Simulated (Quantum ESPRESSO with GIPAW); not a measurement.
# Chemical-shift anisotropy of ¹⁹F in MgF₂

MgF₂ (space group Pnnm, No. 58). Shieldings were computed by the GIPAW method with PBEsol in Quantum ESPRESSO, after the atoms had been relaxed in the given cell. A straight line, fitted to 13 measured shifts of other solids with a scatter of 7.0 ppm, turns shielding into shift; the zero is CFCl₃. The plot shows what the F site would give in a powder that doesn't spin, from the shielding tensor alone; couplings to other nuclei are left out, and 0.57 ppm of broadening is added. The tensor is scaled by the slope of the line, as the shift is.

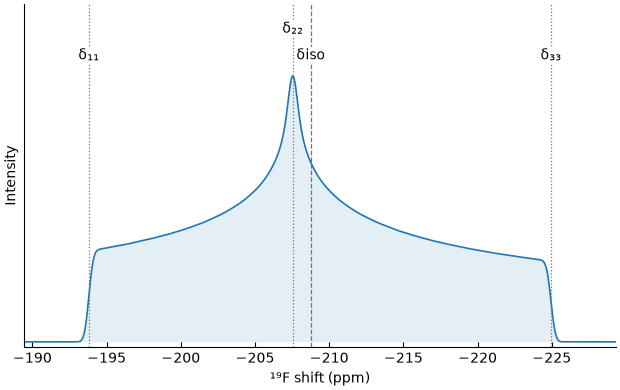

Each F atom has three Mg at 2.02 Å. The pattern's two ends give δ₁₁ = −193.8 ppm and δ₃₃ = −225.0 ppm, its peak δ₂₂ = −207.6 ppm. The span is 31.2 ppm and the skew 0.12; the mean of the three, −208.8 ppm, is where the line stands under fast magic-angle spinning. This is not the usual form of MgF₂, which has the space group P4₂/mnm.

Wall times in the study that this comes from, which may hold more runs than are used here (PBEsol, MgF2, 6 atoms, k-mesh 4×4×6, cutoff 65 Ry), all on 4 MPI ranks of Arm Neoverse N1, shared host:

| program | run | wall time |
| --- | --- | --- |
| Quantum ESPRESSO's pw.x | SCF | 12 s |
| Quantum ESPRESSO's gipaw.x | NMR shieldings | 3.8 min |

Each time is that of one step. Some steps read the files of earlier runs, which need not all be listed here.

[This study's Quantum ESPRESSO runs used a patched development version (8.0dev).]
